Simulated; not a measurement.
# hypothetical GdNiSn3: which magnetic order is lowest, part 2 of 2

Aim: find out whether hypothetical GdNiSn3 carries moments, and which collinear order costs least.

Plane-wave spin-polarised DFT; first run at PBE with U = 6 eV on Gd f; each input names its own settings.

So far: Starting point; Coarse relaxation; Relaxation. The relaxed cell has a = 4.763, c = 10.612 Å (conventional setting).

In doubt: couplings from runs with rigid moments are approximate, which bears on exchange couplings and what follows from them.

## 4. Order 1, typed as ferro ++

Level of this step: PBE with U = 6 eV on Gd f; plane-wave spin-polarised DFT, collinear, default PAW files, self-consistent single point.

A self-consistent run from these starting moments shows which magnetic state they lead to.

All moments start parallel, the simplest order.

input.yaml

```yaml
crystal:
  lattice:
    - [-2.3812853, 2.3812853, 5.30588743]
    - [2.3812853, -2.3812853, 5.30588743]
    - [2.3812853, 2.3812853, -5.30588743]
  atoms:
    - { symbol: Gd, position: [0.98574269, 0.98574269, 0.0], spin: 7.0 }
    - { symbol: Ni, position: [0.67677329, 0.67677329, 0.0], spin: 1.0 }
    - { symbol: Sn, position: [0.44398889, 0.44398889, 0.0] }
    - { symbol: Sn, position: [0.25524757, 0.75524757, 0.5] }
    - { symbol: Sn, position: [0.75524757, 0.25524757, 0.5] }
magnetization:
  spin_polarized: true
kpoints:
  mp_grid: { grid: [10, 10, 10] }
hamiltonian:
  xc: pbe
  hubbard: { sites: [{ species: Gd, l: f, u_eff: 6.0 }] }
scf:
  occupations: { method: fermi_dirac, width: 0.1 }
  lower_state_search: "off"
checkpoint:
  write: ground.run
  compress: false
  write_wavefunctions: false
  write_every: 100000
output:
  write_density: true
  write_potential: true
  elf: true
  volumetric_format: npy
```

Launch:

```console
dft run input.yaml --threads 2 --pin off --max-ram 5120MiB --backend cpu --events-out ev --progress --plain --runs-dir out
```

Numbers of over 12 decimals in the logs are rounded to 6 here.

What it wrote:

```text
[...]
Crystal: 5 atoms, lattice volume = 120.349 Å³
Basis set: ecut = 420 eV, 2393 PW (Γ)
Bands: 52, of which v1, the nominal top of the filled ones, is band 39 counted from 1 (38 counted from 0)
Symmetry: 8 space group operations
[...]
k-points: 102 of 1000 (time reversal used)
[...]
Starting moments: Σ|m| = 8 μB on 2 of 5 sites
[...]
SCF iter   1: F=—  HF=-33244.051760 eV  |F-HF|=—  |Δ(HF+E_count)|=         —  Δρ=1.62e-1 (↑1.32e-1 ↓1.62e-1)  dr2=6.06e0  dr2_m=2.31e1  M=7.780 μB ∫|m|=8.097 μB  β_m=0.30  ethr=3.10e-3  ⟨swp⟩=7.6  Hψ=42780  notcnv=0
[...]
SCF iter  16: F=-33246.218549 eV  HF=-33246.218549 eV  |F-HF|=3.19e-8  |Δ(HF+E_count)|=   2.92e-7  Δρ=5.17e-6 (↑5.17e-6 ↓2.19e-6)  dr2=6.98e-8  dr2_m=5.20e-9  M=7.239 μB ∫|m|=7.435 μB  ethr=1.28e-10  ⟨swp⟩=5.6  Hψ=37162  notcnv=0
the search or the solves at the SCF's close seem to have found levels that the self-consistency loop had missed (the run counts 1). By its estimate they hold under 1e-12 electrons; where the run keeps them, the occupations were computed again with them
SCF 1 converged in 16 iterations: F = -33246.218549 eV  dr2 = 6.98e-8
[...]
SCF converged after 16 iterations
Magnetization: 7.2392 μB (42.6196 up, 35.3804 down)
Absolute magnetization: 7.4413 μB (∫|ρ↑−ρ↓|, with the PAW one-centre terms)
[...]
Per-site moments (μB) at R_I (Å): [(7.167643, 1.352469), (-0.0043327, 1.018980), (-0.00568491, 1.018980), (-0.00862238, 1.040612), (-0.00862238, 1.040612)]
Free energy (F): -33246.218549 eV
[...]
Internal energy: -33246.143702 eV  (E = F + TS)
E sigma→0 (E₀):  -33246.181125 eV
Entropy (-TS):   -0.074848 eV (-14.970 meV/atom)
Fermi energy:    12.762853 eV
[...]
--- Band table (eV; the first three rows and the last of 204) ---
  k-point 0 ↑: bands = [... 35 lower, 9.0683, 10.4198, 10.5377, 10.6003, 11.0088, 11.0088, 12.2760, 12.5328, ... 9 higher]
  k-point 1 ↑: bands = [... 35 lower, 9.3911, 10.5115, 10.5483, 10.5627, 10.9483, 11.0201, 11.5640, 12.0825, ... 9 higher]
  k-point 2 ↑: bands = [... 35 lower, 9.5782, 10.3299, 10.4012, 10.6029, 10.6817, 10.9133, 11.1258, 12.8050, ... 9 higher]
  k-point 101 ↓: bands = [... 35 lower, 13.8962, 13.8962, 14.0759, 14.3077, 14.4374, 14.4374, 14.5620, 14.8058, ... 9 higher]
Occupation matrices written to <dir>
```

Elapsed: 99 s, on 2 threads of Arm Neoverse V2, shared host; peak memory 1.2 GiB.

Site moment by atom:

| atom | site moment (μB) |
| --- | --- |
| Gd1 | 7.17 |
| Ni2 | 0.00 |
| Sn3 | -0.01 |
| Sn4 | -0.01 |
| Sn5 | -0.01 |

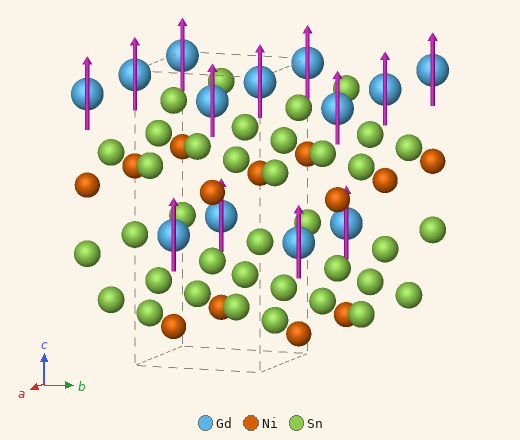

Site moment as arrows, the longest 7.17 μB. Up and down stand for the sign. Arrows give size and sign along the axis of quantisation, drawn up and down the page. 2×2×1 conventional cells are drawn. Some periodic images of atoms are drawn too.

The run ends ferromagnetic, with moments up to 7.17 μB; some typed moments fell under 0.15 μB.

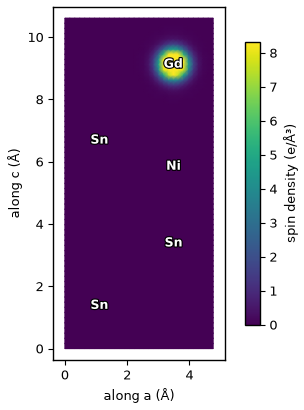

Spin density in the ac plane of the conventional cell at fractional y = 0.000, with atoms of Gd and Ni and Sn within 0.2 Å of it. The map starts off the cell's origin, so that atoms lie inside it.

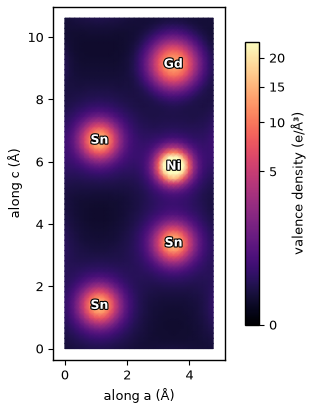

Valence density in the ac plane of the conventional cell at fractional y = 0.000, with atoms of Gd and Ni and Sn within 0.2 Å of it. It is the smooth field of the valence electrons, not physical close to the nuclei. The map starts off the cell's origin, so that atoms lie inside it. The colour scale is stretched toward low values.

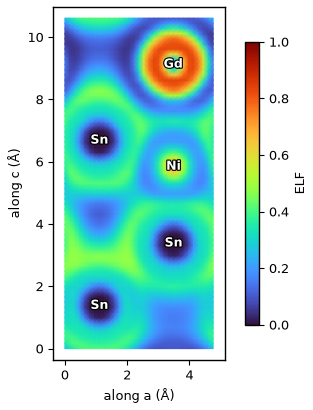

ELF in the ac plane of the conventional cell at fractional y = 0.000, with atoms of Gd and Ni and Sn within 0.2 Å of it. It is the smooth field of the valence electrons, not physical close to the nuclei. The map starts off the cell's origin, so that atoms lie inside it.

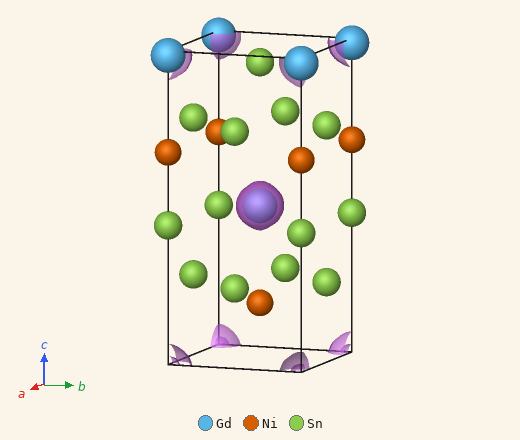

Surface of ELF = 0.76.

## 5. Run 2 (antiferro q=(0,0,1/2) +−+−)

Wavevectors q are in fractions of the reciprocal vectors of the first cell as typed.

Now an order with opposed moments, at the same cutoff and smearing.

This order needs a doubled cell of 10 atoms.

input.yaml, the sections that differ from step 4:

```yaml
crystal:
  lattice:
    - [-2.3812853, 2.3812853, 5.30588743]
    - [2.3812853, -2.3812853, 5.30588743]
    - [4.7625706, 4.7625706, -10.61177486]
  atoms:
    - { symbol: Gd, position: [0.98574269, 0.98574269, 0.0], spin: 7.0 }
    - { symbol: Gd, position: [0.98574269, 0.98574269, 0.5], spin: -7.0 }
    - { symbol: Ni, position: [0.67677329, 0.67677329, 0.0], spin: 1.0 }
    - { symbol: Ni, position: [0.67677329, 0.67677329, 0.5], spin: -1.0 }
    - { symbol: Sn, position: [0.44398889, 0.44398889, 0.0] }
    - { symbol: Sn, position: [0.44398889, 0.44398889, 0.5] }
    - { symbol: Sn, position: [0.25524757, 0.75524757, 0.25] }
    - { symbol: Sn, position: [0.25524757, 0.75524757, 0.75] }
    - { symbol: Sn, position: [0.75524757, 0.25524757, 0.25] }
    - { symbol: Sn, position: [0.75524757, 0.25524757, 0.75] }
kpoints:
  mp_grid: { grid: [10, 10, 5] }
# magnetization, hamiltonian, scf, checkpoint: as in step 4
# output: removed
```

What it wrote:

```text
[...]
Crystal: 10 atoms, lattice volume = 240.697 Å³
Basis set: ecut = 420 eV, 4749 PW (Γ)
Bands: 104, of which v1, the nominal top of the filled ones, is band 78 counted from 1 (77 counted from 0)
Symmetry: 4 space group operations
[...]
k-points: 93 of 500 (time reversal used)
[...]
Starting moments: Σ|m| = 16 μB on 4 of 10 sites
Starting magnetic order: antiferromagnet; a translation exchanges its spin sublattices: spin-degenerate at every k-point
[...]
SCF iter   1: F=—  HF=-66488.156404 eV  |F-HF|=—  |Δ(HF+E_count)|=         —  Δρ=1.48e-1 (↑1.48e-1 ↓1.48e-1)  dr2=1.20e1  dr2_m=4.63e1  M=0.000 μB ∫|m|=16.119 μB  β_m=0.30  ethr=3.10e-3  ⟨swp⟩=6.1  Hψ=38653  notcnv=0  defer=55
[...]
SCF iter  18: F=-66492.435244 eV  HF=-66492.435244 eV  |F-HF|=6.27e-9  |Δ(HF+E_count)|=   9.40e-9  Δρ=8.99e-7 (↑8.99e-7 ↓8.99e-7)  dr2=7.52e-9  dr2_m=5.55e-11  M=0.000 μB ∫|m|=14.810 μB  ethr=6.41e-11  ⟨swp⟩=1.8  Hψ=20886  notcnv=0
SCF 1 converged in 18 iterations: F = -66492.435244 eV  dr2 = 7.52e-9
[...]
SCF converged after 18 iterations
Magnetization: 0.0000 μB (78.0000 up, 78.0000 down)
Absolute magnetization: 14.8181 μB (∫|ρ↑−ρ↓|, with the PAW one-centre terms)
[...]
Per-site moments (μB) at R_I (Å): [(7.170360, 1.352469), (-7.170360, 1.352469), (-0.011251, 1.018980), (0.011251, 1.018980), (-0.00177857, 1.018980), (0.00177857, 1.018980), (-2.0723493880696691e-16, 1.040612), (1.3506105635335722e-16, 1.040612), (3.718108817820477e-17, 1.040612), (-1.5576707267285274e-16, 1.040612)]
Free energy (F): -66492.435244 eV
[...]
Internal energy: -66492.281459 eV  (E = F + TS)
E sigma→0 (E₀):  -66492.358351 eV
Entropy (-TS):   -0.153785 eV (-15.378 meV/atom)
Fermi energy:    12.776813 eV
[...]
Occupation matrices written to <dir>
```

The job ended after 3.5 min (2 threads; peak memory 3.2 GiB; 7 min of CPU time).

Site moment by atom:

| atom | site moment (μB) |
| --- | --- |
| Gd1 | 7.17 |
| Gd2 | -7.17 |
| Ni3 | -0.01 |
| Ni4 | 0.01 |
| Sn5 | 0.00 |
| Sn6 | 0.00 |
| Sn7 | 0.00 |
| Sn8 | 0.00 |
| Sn9 | 0.00 |
| Sn10 | 0.00 |

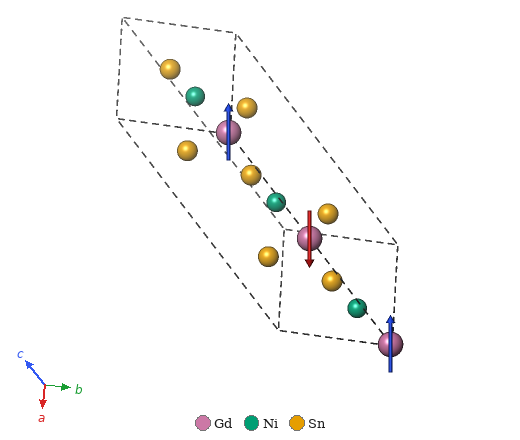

Site moment as arrows, the longest 7.17 μB. Up and down stand for the sign. Arrows give size and sign along the axis of quantisation, drawn up and down the page. The two directions have two colours. Some periodic images of atoms are drawn too.

The run ends antiferromagnetic, with moments up to 7.17 μB; some typed moments fell under 0.15 μB, 0.185 meV an atom above the first run in free energy.

## 6. Order 3, typed as antiferro q=(1/2,1/2,1/2) +−+−

A self-consistent run from these starting moments shows which magnetic state they lead to.

The cell is doubled to 10 atoms to hold this order.

This run holds the same structure in another cell (a 6.284 → 12.569 Å, b 6.284 → 10.612 Å, c 12.569 → 4.763 Å, α 135.5 → 90.0°, β 135.5 → 67.7°, γ 64.8 → 32.4°).

input.yaml, the sections that differ from step 5:

```yaml
crystal:
  lattice:
    - [-4.7625706, 4.7625706, 10.61177486]
    - [0.0, 0.0, 10.61177486]
    - [0.0, 4.7625706, 0.0]
  atoms:
    - { symbol: Gd, position: [0.0, 0.98574269, 0.0], spin: 7.0 }
    - { symbol: Gd, position: [0.5, 0.98574269, 0.0], spin: -7.0 }
    - { symbol: Ni, position: [0.0, 0.67677329, 0.0], spin: 1.0 }
    - { symbol: Ni, position: [0.5, 0.67677329, 0.0], spin: -1.0 }
    - { symbol: Sn, position: [0.0, 0.44398889, 0.0] }
    - { symbol: Sn, position: [0.5, 0.44398889, 0.0] }
    - { symbol: Sn, position: [0.5, 0.75524757, 0.5] }
    - { symbol: Sn, position: [0.0, 0.75524757, 0.5] }
    - { symbol: Sn, position: [0.0, 0.25524757, 0.5] }
    - { symbol: Sn, position: [0.5, 0.25524757, 0.5] }
kpoints:
  mp_grid: { grid: [5, 10, 10] }
# magnetization, hamiltonian, scf, checkpoint: as in step 5
```

What it wrote:

```text
[...]
Free energy (F): -66492.432644 eV
[...]
Internal energy: -66492.279329 eV  (E = F + TS)
E sigma→0 (E₀):  -66492.355986 eV
Entropy (-TS):   -0.153315 eV (-15.332 meV/atom)
Fermi energy:    12.769742 eV
[...]
Occupation matrices written to <dir>
[key lines of the parts left out:]
SCF converged after 18 iterations
Magnetization: 0.0000 μB (78.0000 up, 78.0000 down)
```

Wall time 2.3 min (2 threads); peak memory 2.3 GiB.

Site moment by atom:

| atom | site moment (μB) |
| --- | --- |
| Gd1 | 7.16 |
| Gd2 | -7.16 |
| Ni3 | -0.01 |
| Ni4 | 0.01 |
| Sn5 | 0.01 |
| Sn6 | -0.01 |
| Sn7 | 0.00 |
| Sn8 | 0.00 |
| Sn9 | 0.00 |
| Sn10 | 0.00 |

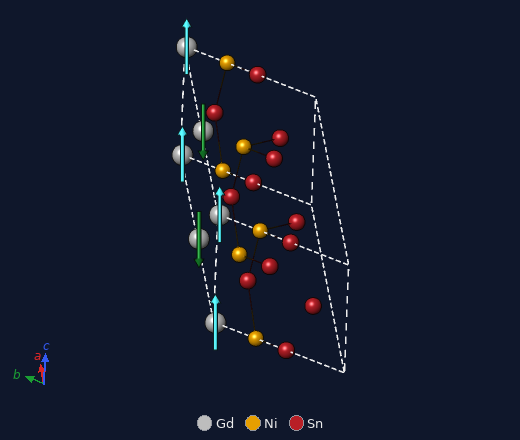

Site moment as arrows, the longest 7.16 μB. Up and down stand for the sign. Arrows give size and sign along the axis of quantisation, drawn up and down the page. The two directions have two colours. Bonds to atoms that aren't drawn are left out. Some periodic images of atoms are drawn too.

The run ends antiferromagnetic, with moments up to 7.16 μB; some typed moments fell under 0.15 μB, 0.445 meV an atom above the first run in free energy.

## 7. Start 4: antiferro q=(1/2,1/2,1/2) +−−+

The cell is doubled to 10 atoms to hold this order.

input.yaml: that of step 6 with these lines changed.

```diff
@@ -8,4 +8,4 @@
     - { symbol: Gd, position: [0.5, 0.98574269, 0.0], spin: -7.0 }
-    - { symbol: Ni, position: [0.0, 0.67677329, 0.0], spin: 1.0 }
-    - { symbol: Ni, position: [0.5, 0.67677329, 0.0], spin: -1.0 }
+    - { symbol: Ni, position: [0.0, 0.67677329, 0.0], spin: -1.0 }
+    - { symbol: Ni, position: [0.5, 0.67677329, 0.0], spin: 1.0 }
     - { symbol: Sn, position: [0.0, 0.44398889, 0.0] }
```

What it wrote:

```text
[...]
Crystal: 10 atoms, lattice volume = 240.697 Å³
Basis set: ecut = 420 eV, 4715 PW (Γ), FFT grids on a1−a2−a3, a2, a3
Bands: 104, of which v1, the nominal top of the filled ones, is band 78 counted from 1 (77 counted from 0)
Symmetry: 8 space group operations
[...]
k-points: 63 of 500 (time reversal used)
[...]
Free energy (F): -66492.432644 eV
[...]
Internal energy: -66492.279329 eV  (E = F + TS)
E sigma→0 (E₀):  -66492.355987 eV
Entropy (-TS):   -0.153315 eV (-15.331 meV/atom)
Fermi energy:    12.769739 eV
[...]
Occupation matrices written to <dir>
[key lines of the parts left out:]
SCF converged after 18 iterations
Magnetization: 0.0000 μB (78.0000 up, 78.0000 down)
```

Elapsed: 2.3 min, on 2 threads; peak memory 2.3 GiB.

The run ends antiferromagnetic, with moments up to 7.16 μB; some typed moments fell under 0.15 μB, 0.445 meV an atom above the first run in free energy.

## 8. The states side by side

Lowest of the starts tried; no proof of the ground state; magnetic atoms are those with over 0.25 μB in the lowest state with moments; «order kept» is no where a typed moment turned over or fell under 0.15 μB. Ranking, by row:

| typed order | final state | order kept | energy over the lowest (meV an atom) | energy (meV a magnetic atom) | largest moment (μB) | net moment (μB a cell) | atoms |
| --- | --- | --- | --- | --- | --- | --- | --- |
| ferro ++ | ferromagnetic | no | 0 | 0 | 7.168 | 7.239 | 5 |
| antiferro q=(0,0,1/2) +-+- | antiferromagnetic | no | 0.185 | 0.927 | 7.17 | 0 | 10 |
| antiferro q=(1/2,1/2,1/2) +-+- | antiferromagnetic | no | 0.445 | 2.227 | 7.162 | 0 | 10 |
| antiferro q=(1/2,1/2,1/2) +--+ | antiferromagnetic | no | 0.445 | 2.227 | 7.162 | 0 | 10 |

## 9. Outcome

```
lowest state found                : ferromagnetic (typed ferro ++)
largest site moment in that state : 7.17 μB
net moment a cell in that state   : 7.24 μB
next state                        : antiferromagnetic, 0.927 meV a magnetic atom higher
```

In words: Of the runs that finished, the ferromagnetic state from the start «ferro ++» lies lowest, with moments up to 7.17 μB, 0.93 meV a magnetic atom below the next, an antiferromagnetic state. The two lowest states lie so close that the mesh, the functional or spin–orbit coupling could swap them. A coupling run on the lowest state with moments reads a negative rotation (-3.0 meV a cell at q = (0.25, -0.25, 0.25) of its cell, a point of a coarse mesh), so another order, collinear or not, may lie lower; for orders in the ranking the self-consistent energies outweigh this reading. These are free energies at a smearing of 0.1 eV. Over both relaxations the volume changed by +26.5 %. The shortest Ni–Ni distance went from 4.32 to 4.76 Å.

**Limits.** Only free energies at a smearing of 0.1 eV are compared; with states at the Fermi level the differences shift at zero width. Only the starts of this study were tried, which is no proof of the ground state: further patterns and wavevectors are not in the ranking. The program's own search for lower states was off in the run that this rests on. The 4f shell is half filled, so it carries no orbital moment to first order.

[Logs and program files are shortened in this print: banners, set-up blocks, solver, clock and traceback lines can be left out without a mark of their own.]

[Logs are printed without paths, hosts, clocks, repeated set-up lines and the standing remarks that a program may print on its own settings, such as how far it seeks lower states.]

[Hosts, paths, dates, database ids (printed as entryN), source tags and the programs' standing remarks are cut or masked in the printed files.]

[Where a cell is said to come from a database of computed structures, the database is the Materials Project.]
